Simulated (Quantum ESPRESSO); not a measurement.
Workfunction calculation, with input and output: NbW (part 1 of 4)

NbW (slab, 6 atoms in the cell), computed with Kohn-Sham DFT of a periodic cell, PBE, PseudoDojo 0.4.1 SR PBE standard, no spin polarisation (Quantum ESPRESSO 7.5).

The structure derives from a Materials Project entry.

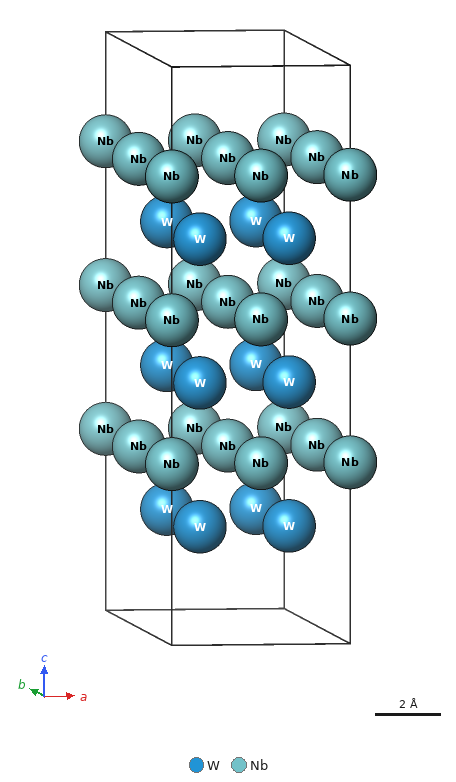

**Figure 1.** The input geometry (spheres-only view of the 2 × 2 repeat of the cell, with the vacuum cut short, seen slightly off an axis). An atom can appear more than once, as a periodic image.

**The input**
```
&CONTROL
  calculation = 'scf'
  prefix = 'pwscf'
  outdir = './tmp'
  pseudo_dir = './pseudo'
  tprnfor = .true.
  disk_io = 'low'
  tefield = .true.
  dipfield = .true.
/
&SYSTEM
  ibrav = 0
  celldm(1) = 8
  nat = 6
  ntyp = 2
  ecutwfc = 82
  nbnd = 53
  occupations = 'smearing'
  smearing = 'fd'
  degauss = 0.00367493
  edir = 3
  emaxpos = 0.9812
  eopreg = 0.0377
  eamp = 0
/
&ELECTRONS
  conv_thr = 6d-09
  electron_maxstep = 150
  mixing_beta = 0.3
  mixing_mode = 'local-TF'
/
ATOMIC_SPECIES
W    183.8400 W.upf
Nb    92.9064 Nb.upf
CELL_PARAMETERS alat
  0.6590994064828   0.0000000000000   0.0000000000000
 -0.2161568369647   0.6226461671442   0.0000000000000
  0.0000000000000   0.0000000000000   6.2588288274655
ATOMIC_POSITIONS crystal
W      0.5000000000    0.5000000000    0.2830590659
Nb     0.0000000000    0.0000000000    0.3698354396
W      0.5000000000    0.5000000000    0.4566118132
Nb     0.0000000000    0.0000000000    0.5433881868
W      0.5000000000    0.5000000000    0.6301645604
Nb     0.0000000000    0.0000000000    0.7169409341
K_POINTS automatic
10 10 1 0 0 0
```

**File pp_density.in**
```
&INPUTPP
  prefix = 'pwscf'
  outdir = './tmp'
  filplot = 'density.dat'
  plot_num = 0
/
&PLOT
  nfile = 1
  filepp(1) = 'density.dat'
  iflag = 3
  output_format = 6
  fileout = 'density.cube'
/
```

**File pp_potential.in**
```
&INPUTPP
  prefix = 'pwscf'
  outdir = './tmp'
  filplot = 'potential.dat'
  plot_num = 11
/
&PLOT
  nfile = 1
  filepp(1) = 'potential.dat'
  iflag = 3
  output_format = 6
  fileout = 'potential.cube'
/
```

**File pp_elf.in**
```
&INPUTPP
  prefix = 'pwscf'
  outdir = './tmp'
  filplot = 'elf.dat'
  plot_num = 8
/
&PLOT
  nfile = 1
  filepp(1) = 'elf.dat'
  iflag = 3
  output_format = 6
  fileout = 'elf.cube'
/
```

Launch command:
```bash
OMP_NUM_THREADS=1 mpirun -n 2 pw.x -nk 2 -in pw.in > pw.out
OMP_NUM_THREADS=1 mpirun -n 1 pp.x -in pp_density.in > pp_density.out
OMP_NUM_THREADS=1 mpirun -n 1 pp.x -in pp_potential.in > pp_potential.out
OMP_NUM_THREADS=1 mpirun -n 1 pp.x -in pp_elf.in > pp_elf.out
```

**Output**
```
This program is part of the open-source Quantum ESPRESSO suite
     for quantum simulation of materials; please cite
         "P. Giannozzi et al., J. Phys.:Condens. Matter 21 395502 (2009);
         "P. Giannozzi et al., J. Phys.:Condens. Matter 29 465901 (2017);
         "P. Giannozzi et al., J. Chem. Phys. 152 154105 (2020);
          URL
     in publications or presentations arising from this work. More details at

     Presently no symmetry can be used with electric field

     K-points division:     npool     =       2
     Subspace diagonalization in iterative solution of the eigenvalue problem:
     a serial algorithm will be used

     G-vector sticks info
     --------------------
     sticks:   dense  smooth     PW     G-vecs:    dense   smooth      PW
     Sum         689     689    213               132005   132005   22813

     Using Slab Decomposition

     bravais-lattice index     =            0
     lattice parameter (alat)  =       8.0000  a.u.
     unit-cell volume          =    1315.0894 (a.u.)^3
     number of atoms/cell      =            6
     number of atomic types    =            2
     number of electrons       =        81.00
     number of Kohn-Sham states=           53
     kinetic-energy cutoff     =      82.0000  Ry
     charge density cutoff     =     328.0000  Ry
     scf convergence threshold =      6.0E-09
     mixing beta               =       0.3000
     number of iterations used =            8  local-TF  mixing
     Exchange-correlation= PBE
                           (   1   4   3   4   0   0   0)

     celldm(1)=   8.000000  celldm(2)=   0.000000  celldm(3)=   0.000000
     celldm(4)=   0.000000  celldm(5)=   0.000000  celldm(6)=   0.000000

     crystal axes: (cart. coord. in units of alat)
               a(1) = (   0.659099   0.000000   0.000000 )
               a(2) = (  -0.216157   0.622646   0.000000 )
               a(3) = (   0.000000   0.000000   6.258829 )

     reciprocal axes: (cart. coord. in units 2 pi/alat)
               b(1) = (  1.517222  0.526716 -0.000000 )
               b(2) = (  0.000000  1.606049  0.000000 )
               b(3) = (  0.000000 -0.000000  0.159774 )

     PseudoPot. # 1 for W  read from file:
     W.upf
     Pseudo is Norm-conserving + core correction, Zval = 14.0
     Generated using ONCVPSP code by D. R. Hamann
     Using radial grid of 1396 points,  8 beta functions with:
                l(1) =   0
                l(2) =   0
                l(3) =   1
                l(4) =   1
                l(5) =   2
                l(6) =   2
                l(7) =   3
                l(8) =   3

     PseudoPot. # 2 for Nb read from file:
     Nb.upf
     Pseudo is Norm-conserving + core correction, Zval = 13.0
     Generated using ONCVPSP code by D. R. Hamann
     Using radial grid of 1680 points,  6 beta functions with:
                l(1) =   0
                l(2) =   0
                l(3) =   1
                l(4) =   1
                l(5) =   2
                l(6) =   2

     atomic species   valence    mass     pseudopotential
     W                14.00   183.84000     W ( 1.00)
     Nb               13.00    92.90640     Nb( 1.00)

     No symmetry found

   Cartesian axes

     site n.     atom                  positions (alat units)
         1        W      tau(   1) = (   0.2214713   0.3113231   1.7716182  )
         2        Nb     tau(   2) = (   0.0000000   0.0000000   2.3147367  )
         3        W      tau(   3) = (   0.2214713   0.3113231   2.8578552  )
         4        Nb     tau(   4) = (   0.0000000   0.0000000   3.4009736  )
         5        W      tau(   5) = (   0.2214713   0.3113231   3.9440921  )
         6        Nb     tau(   6) = (   0.0000000   0.0000000   4.4872106  )

     number of k points=    52  Fermi-Dirac smearing, width (Ry)=  0.0037
                       cart. coord. in units 2pi/alat
        k(    1) = (   0.0000000   0.0000000   0.0000000), wk =   0.0200000
        k(    2) = (   0.0000000   0.1606049   0.0000000), wk =   0.0400000
        k(    3) = (   0.0000000   0.3212097   0.0000000), wk =   0.0400000
        k(    4) = (   0.0000000   0.4818146   0.0000000), wk =   0.0400000
        k(    5) = (   0.0000000   0.6424194   0.0000000), wk =   0.0400000
        k(    6) = (   0.0000000  -0.8030243   0.0000000), wk =   0.0200000
        k(    7) = (   0.1517222   0.0526716   0.0000000), wk =   0.0400000
        k(    8) = (   0.1517222   0.2132765   0.0000000), wk =   0.0400000
        k(    9) = (   0.1517222   0.3738813   0.0000000), wk =   0.0400000
        k(   10) = (   0.1517222   0.5344862   0.0000000), wk =   0.0400000
        k(   11) = (   0.1517222   0.6950911   0.0000000), wk =   0.0400000
        k(   12) = (   0.1517222  -0.7503527   0.0000000), wk =   0.0400000
        k(   13) = (   0.1517222  -0.5897478   0.0000000), wk =   0.0400000
        k(   14) = (   0.1517222  -0.4291430   0.0000000), wk =   0.0400000
        k(   15) = (   0.1517222  -0.2685381   0.0000000), wk =   0.0400000
        k(   16) = (   0.1517222  -0.1079332   0.0000000), wk =   0.0400000
        k(   17) = (   0.3034444   0.1053433   0.0000000), wk =   0.0400000
        k(   18) = (   0.3034444   0.2659481   0.0000000), wk =   0.0400000
        k(   19) = (   0.3034444   0.4265530   0.0000000), wk =   0.0400000
        k(   20) = (   0.3034444   0.5871578   0.0000000), wk =   0.0400000
        k(   21) = (   0.3034444   0.7477627   0.0000000), wk =   0.0400000
        k(   22) = (   0.3034444  -0.6976810   0.0000000), wk =   0.0400000
        k(   23) = (   0.3034444  -0.5370762   0.0000000), wk =   0.0400000
        k(   24) = (   0.3034444  -0.3764713   0.0000000), wk =   0.0400000
        k(   25) = (   0.3034444  -0.2158665   0.0000000), wk =   0.0400000
        k(   26) = (   0.3034444  -0.0552616   0.0000000), wk =   0.0400000
        k(   27) = (   0.4551665   0.1580149   0.0000000), wk =   0.0400000
        k(   28) = (   0.4551665   0.3186197   0.0000000), wk =   0.0400000
        k(   29) = (   0.4551665   0.4792246   0.0000000), wk =   0.0400000
        k(   30) = (   0.4551665   0.6398295   0.0000000), wk =   0.0400000
        k(   31) = (   0.4551665   0.8004343   0.0000000), wk =   0.0400000
        k(   32) = (   0.4551665  -0.6450094   0.0000000), wk =   0.0400000
        k(   33) = (   0.4551665  -0.4844046   0.0000000), wk =   0.0400000
        k(   34) = (   0.4551665  -0.3237997   0.0000000), wk =   0.0400000
        k(   35) = (   0.4551665  -0.1631948   0.0000000), wk =   0.0400000
        k(   36) = (   0.4551665  -0.0025900   0.0000000), wk =   0.0400000
        k(   37) = (   0.6068887   0.2106865   0.0000000), wk =   0.0400000
        k(   38) = (   0.6068887   0.3712914   0.0000000), wk =   0.0400000
        k(   39) = (   0.6068887   0.5318962   0.0000000), wk =   0.0400000
        k(   40) = (   0.6068887   0.6925011   0.0000000), wk =   0.0400000
        k(   41) = (   0.6068887   0.8531059   0.0000000), wk =   0.0400000
        k(   42) = (   0.6068887  -0.5923378   0.0000000), wk =   0.0400000
        k(   43) = (   0.6068887  -0.4317329   0.0000000), wk =   0.0400000
        k(   44) = (   0.6068887  -0.2711281   0.0000000), wk =   0.0400000
        k(   45) = (   0.6068887  -0.1105232   0.0000000), wk =   0.0400000
        k(   46) = (   0.6068887   0.0500817   0.0000000), wk =   0.0400000
        k(   47) = (  -0.7586109  -0.2633581   0.0000000), wk =   0.0200000
        k(   48) = (  -0.7586109  -0.1027533   0.0000000), wk =   0.0400000
        k(   49) = (  -0.7586109   0.0578516   0.0000000), wk =   0.0400000
        k(   50) = (  -0.7586109   0.2184564   0.0000000), wk =   0.0400000
        k(   51) = (  -0.7586109   0.3790613   0.0000000), wk =   0.0400000
        k(   52) = (  -0.7586109  -1.0663824   0.0000000), wk =   0.0200000

     Dense  grid:   132005 G-vectors     FFT dimensions: (  32,  32, 300)

     Initial potential from superposition of free atoms

     starting charge      80.9915, renormalised to      81.0000

     negative rho (up, down):  2.429E-05 0.000E+00

     Adding external electric field

     Computed dipole along edir(3) :
        Dipole                0.0125 Ry au,          0.0317 Debye
        Dipole field          0.0001 Ry au,

        Potential amp.       -0.0115 Ry
        Total length         48.1830 bohr

     Starting wfcs are   60 randomized atomic wfcs

     Self-consistent Calculation

     iteration #  1     ecut=    82.00 Ry     beta= 0.30
     Davidson diagonalization with overlap
     ethr =  1.00E-02,  avg # of iterations =  2.5

     Adding external electric field

     Computed dipole along edir(3) :
        Dipole                0.0187 Ry au,          0.0476 Debye
        Dipole field          0.0002 Ry au,

        Potential amp.       -0.0172 Ry
        Total length         48.1830 bohr

     total energy              =    -828.76832206 Ry
     estimated scf accuracy    <       5.64322731 Ry

     iteration #  2     ecut=    82.00 Ry     beta= 0.30
     Davidson diagonalization with overlap
     ethr =  6.97E-03,  avg # of iterations =  1.0

     Adding external electric field

     Computed dipole along edir(3) :
        Dipole                0.0259 Ry au,          0.0658 Debye
        Dipole field          0.0002 Ry au,

        Potential amp.       -0.0239 Ry
        Total length         48.1830 bohr

     total energy              =    -828.65769127 Ry
     estimated scf accuracy    <       2.16346809 Ry

     iteration #  3     ecut=    82.00 Ry     beta= 0.30
     Davidson diagonalization with overlap
     ethr =  2.67E-03,  avg # of iterations =  1.0

     Adding external electric field

     Computed dipole along edir(3) :
        Dipole                0.0256 Ry au,          0.0649 Debye
        Dipole field          0.0002 Ry au,

        Potential amp.       -0.0235 Ry
        Total length         48.1830 bohr

     total energy              =    -828.66354766 Ry
     estimated scf accuracy    <       0.52670267 Ry

     iteration #  4     ecut=    82.00 Ry     beta= 0.30
     Davidson diagonalization with overlap
     ethr =  6.50E-04,  avg # of iterations =  1.7

     Adding external electric field

     Computed dipole along edir(3) :
        Dipole                0.0279 Ry au,          0.0710 Debye
        Dipole field          0.0003 Ry au,

        Potential amp.       -0.0257 Ry
        Total length         48.1830 bohr

     total energy              =    -828.66741866 Ry
     estimated scf accuracy    <       0.38822553 Ry

     iteration #  5     ecut=    82.00 Ry     beta= 0.30
     Davidson diagonalization with overlap
     ethr =  4.79E-04,  avg # of iterations =  1.1

     Adding external electric field

     Computed dipole along edir(3) :
        Dipole                0.0333 Ry au,          0.0847 Debye
        Dipole field          0.0003 Ry au,

        Potential amp.       -0.0307 Ry
        Total length         48.1830 bohr

     total energy              =    -828.66509129 Ry
     estimated scf accuracy    <       0.10361882 Ry

     iteration #  6     ecut=    82.00 Ry     beta= 0.30
     Davidson diagonalization with overlap
     ethr =  1.28E-04,  avg # of iterations =  3.1

     Adding external electric field

     Computed dipole along edir(3) :
        Dipole                0.0334 Ry au,          0.0849 Debye
        Dipole field          0.0003 Ry au,

        Potential amp.       -0.0308 Ry
        Total length         48.1830 bohr

     total energy              =    -828.66928962 Ry
     estimated scf accuracy    <       0.04678128 Ry

     iteration #  7     ecut=    82.00 Ry     beta= 0.30
     Davidson diagonalization with overlap
     ethr =  5.78E-05,  avg # of iterations =  6.1

     Adding external electric field

     Computed dipole along edir(3) :
        Dipole                0.0332 Ry au,          0.0843 Debye
        Dipole field          0.0003 Ry au,

        Potential amp.       -0.0305 Ry
        Total length         48.1830 bohr

     total energy              =    -828.67111055 Ry
     estimated scf accuracy    <       0.03721136 Ry

     iteration #  8     ecut=    82.00 Ry     beta= 0.30
     Davidson diagonalization with overlap
     ethr =  4.59E-05,  avg # of iterations =  1.7

     Adding external electric field

     Computed dipole along edir(3) :
        Dipole                0.0334 Ry au,          0.0850 Debye
        Dipole field          0.0003 Ry au,

        Potential amp.       -0.0308 Ry
        Total length         48.1830 bohr

     total energy              =    -828.67178360 Ry
     estimated scf accuracy    <       0.04054180 Ry

     iteration #  9     ecut=    82.00 Ry     beta= 0.30
     Davidson diagonalization with overlap
     ethr =  4.59E-05,  avg # of iterations =  1.7

     Adding external electric field

     Computed dipole along edir(3) :
        Dipole                0.0432 Ry au,          0.1099 Debye
        Dipole field          0.0004 Ry au,

        Potential amp.       -0.0398 Ry
        Total length         48.1830 bohr

     total energy              =    -828.67868427 Ry
     estimated scf accuracy    <       0.04295215 Ry

     iteration # 10     ecut=    82.00 Ry     beta= 0.30
     Davidson diagonalization with overlap
     ethr =  4.59E-05,  avg # of iterations =  3.9

     Adding external electric field

     Computed dipole along edir(3) :
        Dipole                0.0454 Ry au,          0.1153 Debye
        Dipole field          0.0004 Ry au,

        Potential amp.       -0.0418 Ry
        Total length         48.1830 bohr

     total energy              =    -828.68240338 Ry
     estimated scf accuracy    <       0.18129126 Ry

     iteration # 11     ecut=    82.00 Ry     beta= 0.30
     Davidson diagonalization with overlap
     ethr =  4.59E-05,  avg # of iterations =  1.0

     Adding external electric field

     Computed dipole along edir(3) :
        Dipole                0.0489 Ry au,          0.1243 Debye
        Dipole field          0.0005 Ry au,

        Potential amp.       -0.0450 Ry
        Total length         48.1830 bohr

     total energy              =    -828.67876240 Ry
     estimated scf accuracy    <       0.12178687 Ry

     iteration # 12     ecut=    82.00 Ry     beta= 0.30
     Davidson diagonalization with overlap
     ethr =  4.59E-05,  avg # of iterations =  1.0

     Adding external electric field

     Computed dipole along edir(3) :
        Dipole                0.0520 Ry au,          0.1322 Debye
        Dipole field          0.0005 Ry au,

        Potential amp.       -0.0479 Ry
        Total length         48.1830 bohr

     total energy              =    -828.67793937 Ry
     estimated scf accuracy    <       0.10442630 Ry

     iteration # 13     ecut=    82.00 Ry     beta= 0.30
     Davidson diagonalization with overlap
     ethr =  4.59E-05,  avg # of iterations =  1.0

     negative rho (up, down):  1.457E-04 0.000E+00

     Adding external electric field

     Computed dipole along edir(3) :
        Dipole                0.0505 Ry au,          0.1284 Debye
        Dipole field          0.0005 Ry au,

        Potential amp.       -0.0465 Ry
        Total length         48.1830 bohr

     total energy              =    -828.67266596 Ry
     estimated scf accuracy    <       0.08782867 Ry

     iteration # 14     ecut=    82.00 Ry     beta= 0.30
     Davidson diagonalization with overlap
     ethr =  4.59E-05,  avg # of iterations =  1.0

     negative rho (up, down):  1.909E-04 0.000E+00

     Adding external electric field

     Computed dipole along edir(3) :
        Dipole                0.0474 Ry au,          0.1205 Debye
        Dipole field          0.0005 Ry au,

        Potential amp.       -0.0437 Ry
        Total length         48.1830 bohr

     total energy              =    -828.66869470 Ry
     estimated scf accuracy    <       0.05061118 Ry

     iteration # 15     ecut=    82.00 Ry     beta= 0.30
     Davidson diagonalization with overlap
     ethr =  4.59E-05,  avg # of iterations =  1.0

     Adding external electric field

     Computed dipole along edir(3) :
        Dipole                0.0351 Ry au,          0.0892 Debye
        Dipole field          0.0003 Ry au,

        Potential amp.       -0.0323 Ry
        Total length         48.1830 bohr

     total energy              =    -828.66664589 Ry
     estimated scf accuracy    <       0.02715672 Ry

     iteration # 16     ecut=    82.00 Ry     beta= 0.30
     Davidson diagonalization with overlap
     ethr =  3.35E-05,  avg # of iterations =  1.2

     Adding external electric field

     Computed dipole along edir(3) :
        Dipole                0.0281 Ry au,          0.0714 Debye
        Dipole field          0.0003 Ry au,

        Potential amp.       -0.0259 Ry
        Total length         48.1830 bohr

     total energy              =    -828.66777005 Ry
     estimated scf accuracy    <       0.00507443 Ry

     iteration # 17     ecut=    82.00 Ry     beta= 0.30
     Davidson diagonalization with overlap
     ethr =  6.26E-06,  avg # of iterations =  8.5

     Adding external electric field

     Computed dipole along edir(3) :
        Dipole                0.0240 Ry au,          0.0611 Debye
        Dipole field          0.0002 Ry au,

        Potential amp.       -0.0221 Ry
        Total length         48.1830 bohr

     total energy              =    -828.66815349 Ry
     estimated scf accuracy    <       0.00165729 Ry

     iteration # 18     ecut=    82.00 Ry     beta= 0.30
     Davidson diagonalization with overlap
     ethr =  2.05E-06,  avg # of iterations =  3.8

     Adding external electric field

     Computed dipole along edir(3) :
        Dipole                0.0190 Ry au,          0.0482 Debye
        Dipole field          0.0002 Ry au,

        Potential amp.       -0.0175 Ry
        Total length         48.1830 bohr

     total energy              =    -828.66816995 Ry
     estimated scf accuracy    <       0.00058144 Ry
```

Cost: the Quantum ESPRESSO run behind this took 15 min on 2 MPI ranks of Arm Neoverse V2. The host was shared, so the time is rough.
